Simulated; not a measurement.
# Band structure of SiSe₂

A single layer of SiSe₂ with a hexagonal cell, 2.9 Å from its lowest to its highest nuclei, with a = 3.510 Å in the plane. These bands were computed with PBE (a plane-wave cutoff of 420 eV and 7 × 7 × 1 k-points). Zero is the top of the valence band.

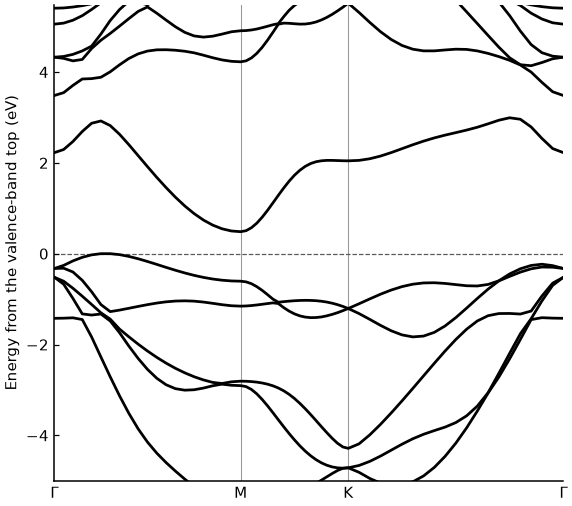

**Where on the path is the highest filled state?** Between Γ and M (about 25 % of the way from Γ).

**Where is the bottom of the conduction band?** At M.

**Is the gap on this path direct, and how large is it?** Indirect, 0.48 eV; the smallest vertical gap is 1.09 eV.

PBE as a rule gives too small a gap, so the measured one is probably larger. Spin–orbit coupling isn't included.

The run (SCF and bands, PBE, SiSe2, 3 atoms, k-mesh 7×7×1, cutoff 420 eV) took 0.84 s on 4 threads of AMD EPYC 9R45 (Zen 5), shared host.
